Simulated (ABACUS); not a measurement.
# Single-point calculation of Ta (part 1 of 2)

- system: Ta (P-1, 1 atom in the cell)
- method: Kohn-Sham DFT of a periodic cell, PBE, GBRV ultrasoft 1.5 PBE, no spin polarisation (ABACUS 3.10.1)

The structure derives from an entry of the Crystallography Open Database. It belongs to a series of runs on one base structure; here: pseudo_set = GBRV ultrasoft 1.5 PBE.

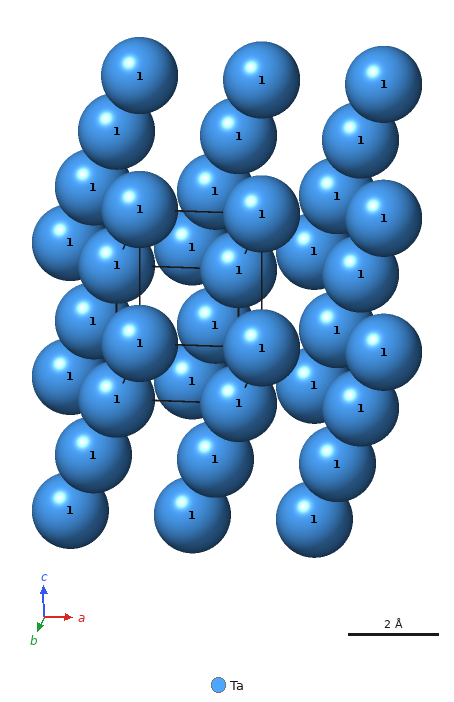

Fig. 1: The input geometry (spheres-only view of the reduced cell, repeated 2 × 3 × 2, seen at an oblique angle; atoms are numbered from 1 in the order of the input). An atom can appear more than once, as a periodic image.

The input:
```
INPUT_PARAMETERS
suffix              Ta
calculation         scf
basis_type          pw
pseudo_dir          ./
symmetry            1
dft_functional      pbe
ecutwfc             40
pseudo_rcut         10
nspin               1
nbands              11
ks_solver           dav
smearing_method     fd
smearing_sigma      0.00367493
scf_thr             1e-08
scf_nmax            100
mixing_type         broyden
mixing_beta         0.7
cal_force           1
cal_stress          1
ecutrho             320
out_chg             1
out_pot             2
out_elf             0
kpar                4
```

File STRU:
```
ATOMIC_SPECIES
Ta 180.9479 ta_pbe_v1.uspp.F.UPF

LATTICE_CONSTANT
1.8897261246

LATTICE_VECTORS
-0.0036135200 2.1023084100 2.0868542200
2.0915742200 -0.0081958600 2.0914365600
2.1146930100 2.1300095500 -0.0313146500

ATOMIC_POSITIONS
Direct

Ta
0.0
1
0.0000000000 0.0000000000 0.0000000000 1 1 1
```

File KPT:
```
K_POINTS
0
Gamma
8 8 8 0 0 0
```

Launch command:
```bash
OMP_NUM_THREADS=1 mpirun -np 4 abacus > log
```

The program's output:
```
ABACUS v3.10.1

               Atomic-orbital Based Ab-initio Computation at UStc

 ------------------------------------------------------------------------------------

 READING GENERAL INFORMATION
                           global_out_dir = OUT.Ta/
                           global_in_card = INPUT
                               pseudo_dir = ./
                              orbital_dir =
                                    DSIZE = 4
                                    GSIZE = 1

 READING UNITCELL INFORMATION
                                    ntype = 1
                  lattice constant (Bohr) = 1.88973
              lattice constant (Angstrom) = 1

 READING ATOM TYPE 1
                               atom label = Ta
                      L=0, number of zeta = 1
                      L=1, number of zeta = 1
                      L=2, number of zeta = 1
             number of atom for this type = 1

                        TOTAL ATOM NUMBER = 1
DIRECT COORDINATES
    atom                   x                   y                   z     mag                  vx                  vy                  vz
taud_Ta1            0.0000000000        0.0000000000        0.0000000000  0.0000        0.0000000000        0.0000000000        0.0000000000

                          Volume (Bohr^3) = 126.768
                             Volume (A^3) = 18.785

 Lattice vectors: (Cartesian coordinate: in unit of a_0)
          -0.00361352            +2.10231            +2.08685
             +2.09157         -0.00819586            +2.09144
             +2.11469            +2.13001          -0.0313146
 Reciprocal vectors: (Cartesian coordinate: in unit of 2 pi/a_0)
            -0.237132           +0.238927           +0.238084
             +0.24013           -0.234918           +0.237074
            +0.234972           +0.232758           -0.234075
 The esolver type has been set to : ksdft_pw

                PAO radial cut off (Bohr) = 10

 Read in pseudopotential file is ta_pbe_v1.uspp.F.UPF
                     pseudopotential type = US
          exchange-correlation functional = PBE
                 nonlocal core correction = 1
                        valence electrons = 13
                                     lmax = 3
                           number of zeta = 5
                     number of projectors = 7
                           L of projector = 0
                           L of projector = 0
                           L of projector = 1
                           L of projector = 1
                           L of projector = 2
                           L of projector = 2
                           L of projector = 3
     initial pseudo atomic orbital number = 13

 SETUP THE ELECTRONS NUMBER
            electron number of element Ta = 13
      total electron number of element Ta = 13
            AUTOSET number of electrons:  = 13
                           occupied bands = 7
                                   NBANDS = 11
                                   NLOCAL = 9

%%%%%%%%%%%%%%%%%%%%%%%%%%%%%%%%%%%%%%%%%%%%%%%%%%%%%%%%%%%%%%%%%%%%%%%%%%%%%%%%%%%%%%%%%%%%%%%%%%%%%%%%%%
 Warning: the number of valence electrons in pseudopotential > 5 for Ta: [Xe] 4f14 5d3 6s2
 Pseudopotentials with additional electrons can yield (more) accurate outcomes, but may be less efficient.
 If you're confident that your chosen pseudopotential is appropriate, you can safely ignore this warning.
%%%%%%%%%%%%%%%%%%%%%%%%%%%%%%%%%%%%%%%%%%%%%%%%%%%%%%%%%%%%%%%%%%%%%%%%%%%%%%%%%%%%%%%%%%%%%%%%%%%%%%%%%%

 SETUP THE PLANE WAVE BASIS
 energy cutoff for charge/potential (unit:Ry) = 160
            fft grid for charge/potential = [ 24, 24, 24 ]
                        fft grid division = [ 1, 1, 1 ]
        big fft grid for charge/potential = [ 32, 32, 36 ]
                                     nbxx = 36864
                                     nrxx = 13824

 SETUP PLANE WAVES FOR CHARGE/POTENTIAL
                    number of plane waves = 4347
                         number of sticks = 349

 PARALLEL PW FOR CHARGE/POTENTIAL
     PROC   COLUMNS(POT)             PW
        1            349           4347
 --------------- sum -------------------
        1            349           4347
                            number of |g| = 2174
                                  max |g| = 14.4653
                                  min |g| = 0

 energy cutoff for dense charge/potential (unit:Ry) = 320
      fft grid for dense charge/potential = [ 32, 32, 36 ]
                                     nrxx = 36864

 SETUP PLANE WAVES FOR dense CHARGE/POTENTIAL
                    number of plane waves = 12209
                         number of sticks = 685

 PARALLEL PW FOR dense CHARGE/POTENTIAL
     PROC   COLUMNS(POT)             PW
        1            685          12209
 --------------- sum -------------------
        1            685          12209
                            number of |g| = 6105
                                  max |g| = 28.9458
                                  min |g| = 0

----------- Double Check Mixing Parameters Begin ------------
mixing_type: broyden
mixing_beta: 0.7
mixing_gg0: 1
mixing_gg0_min: 0.1
mixing_ndim: 8
----------- Double Check Mixing Parameters End ------------

 LATTICE VECTORS: (CARTESIAN COORDINATE: IN UNIT OF A0)
          -0.00361352            +2.10231            +2.08685
             +2.09157         -0.00819586            +2.09144
             +2.11469            +2.13001          -0.0313146
                       right hand lattice = 1
                                   NORM_A = 2.96221
                                   NORM_B = 2.95785
                                   NORM_C = 3.00164
                           ALPHA (DEGREE) = 60.7358
                           BETA  (DEGREE) = 60.3031
                           GAMMA (DEGREE) = 60.3102

 The lattice vectors have been changed (STRU_SIMPLE.cif)

(for optimal symmetric configuration:)
                             BRAVAIS TYPE = 14
                     BRAVAIS LATTICE NAME = 14. Triclinic cell
                                    ibrav = 14
                                    IBRAV = 14
                                  BRAVAIS = TRICLINIC CELL
                       LATTICE CONSTANT A = 2.9739
                                B/A RATIO = 0.994603
                                C/A RATIO = 1.00735
                               COS(ALPHA) = 3.97785e-05
                                COS(BETA) = 0.490518
                               COS(GAMMA) = 0.501246
Original cell was already a primitive cell.
                        ROTATION MATRICES = 2
              PURE POINT GROUP OPERATIONS = 2
                   SPACE GROUP OPERATIONS = 2
                                       C2 = 0
                                       C3 = 0
                                       C4 = 0
                                       C6 = 0
                                       S1 = 0
                                       S3 = 0
                                       S4 = 0
                                       S6 = 0
                              POINT GROUP = S_2
                                       C2 = 0
                                       C3 = 0
                                       C4 = 0
                                       C6 = 0
                                       S1 = 0
                                       S3 = 0
                                       S4 = 0
                                       S6 = 0
               POINT GROUP IN SPACE GROUP = S_2

 SETUP K-POINTS
                                    nspin = 1
                   Input type of k points = Monkhorst-Pack(Gamma)
                                   nkstot = 512
                       right hand lattice = 1
(for reciprocal lattice: )
                             BRAVAIS TYPE = 14
                     BRAVAIS LATTICE NAME = 14. Triclinic cell
                                    ibrav = 14
                       right hand lattice = 1
(for k-lattice: )
                             BRAVAIS TYPE = 14
                     BRAVAIS LATTICE NAME = 14. Triclinic cell
                                    ibrav = 14
                       right hand lattice = 1
                        ROTATION MATRICES = 2
                               nkstot_ibz = 260
K-POINTS REDUCTION ACCORDING TO SYMMETRY
     IBZ    DIRECT_X    DIRECT_Y    DIRECT_Z  WEIGHT  ibz2bz
       1  0.00000000  0.00000000  0.00000000  0.0020       0
       2  0.12500000  0.00000000  0.00000000  0.0039       1
       3  0.25000000  0.00000000  0.00000000  0.0039       2
       4  0.37500000  0.00000000  0.00000000  0.0039       3
       5  0.50000000  0.00000000  0.00000000  0.0020       4
       6  0.00000000  0.12500000  0.00000000  0.0039       8
       7  0.12500000  0.12500000  0.00000000  0.0039       9
       8  0.25000000  0.12500000  0.00000000  0.0039      10
       9  0.37500000  0.12500000  0.00000000  0.0039      11
      10  0.50000000  0.12500000  0.00000000  0.0039      12
      11  0.37500000 -0.12500000  0.00000000  0.0039      13
      12  0.25000000 -0.12500000  0.00000000  0.0039      14
      13 -0.12500000  0.12500000  0.00000000  0.0039      15
      14  0.00000000  0.25000000  0.00000000  0.0039      16
      15  0.12500000  0.25000000  0.00000000  0.0039      17
      16  0.25000000  0.25000000  0.00000000  0.0039      18
      17  0.37500000  0.25000000  0.00000000  0.0039      19
      18  0.50000000  0.25000000  0.00000000  0.0039      20
      19  0.37500000 -0.25000000  0.00000000  0.0039      21
      20 -0.25000000  0.25000000  0.00000000  0.0039      22
      21 -0.12500000  0.25000000  0.00000000  0.0039      23
      22  0.00000000  0.37500000  0.00000000  0.0039      24
      23  0.12500000  0.37500000  0.00000000  0.0039      25
      24  0.25000000  0.37500000  0.00000000  0.0039      26
      25  0.37500000  0.37500000  0.00000000  0.0039      27
      26  0.50000000  0.37500000  0.00000000  0.0039      28
      27 -0.37500000  0.37500000  0.00000000  0.0039      29
      28 -0.25000000  0.37500000  0.00000000  0.0039      30
      29 -0.12500000  0.37500000  0.00000000  0.0039      31
      30  0.00000000  0.50000000  0.00000000  0.0020      32
[... 230 further k points ...]

                               nkstot now = 260
[... K-POINTS DIRECT COORDINATES: 260 rows ...]

           k-point number in this process = 65
       minimum distributed K point number = 65
[... stars of the k points ...]

[... K-POINTS CARTESIAN COORDINATES: 65 rows ...]

[... K-POINTS DIRECT COORDINATES: 65 rows ...]

 SETUP PLANE WAVES FOR WAVE FUNCTIONS
     energy cutoff for wavefunc (unit:Ry) = 40
              fft grid for wave functions = [ 24, 24, 24 ]
                    number of plane waves = 793
                         number of sticks = 109

 PARALLEL PW FOR WAVE FUNCTIONS
     PROC   COLUMNS(POT)             PW
        1            109            793
 --------------- sum -------------------
        1            109            793

 SETUP NONLOCAL PSEUDOPOTENTIALS IN PLANE WAVE BASIS
 Ta non-local projectors:
 projector 1 L=0
 projector 2 L=0
 projector 3 L=1
 projector 4 L=1
 projector 5 L=2
 projector 6 L=2
 projector 7 L=3
      TOTAL NUMBER OF NONLOCAL PROJECTORS = 25

 Init Non-Local PseudoPotential table :
 Init Non-Local-Pseudopotential done.

                                     npwx = 556

 Make real space PAO into reciprocal space.
       max mesh points in Pseudopotential = 743
     dq(describe PAO in reciprocal space) = 0.01
                                    max q = 763
```

Time and hardware: the PBE single point behind this took 26 s on 4 MPI ranks of Intel Xeon Platinum 8375C (Ice Lake). The host was shared with other jobs, which can slow a run.
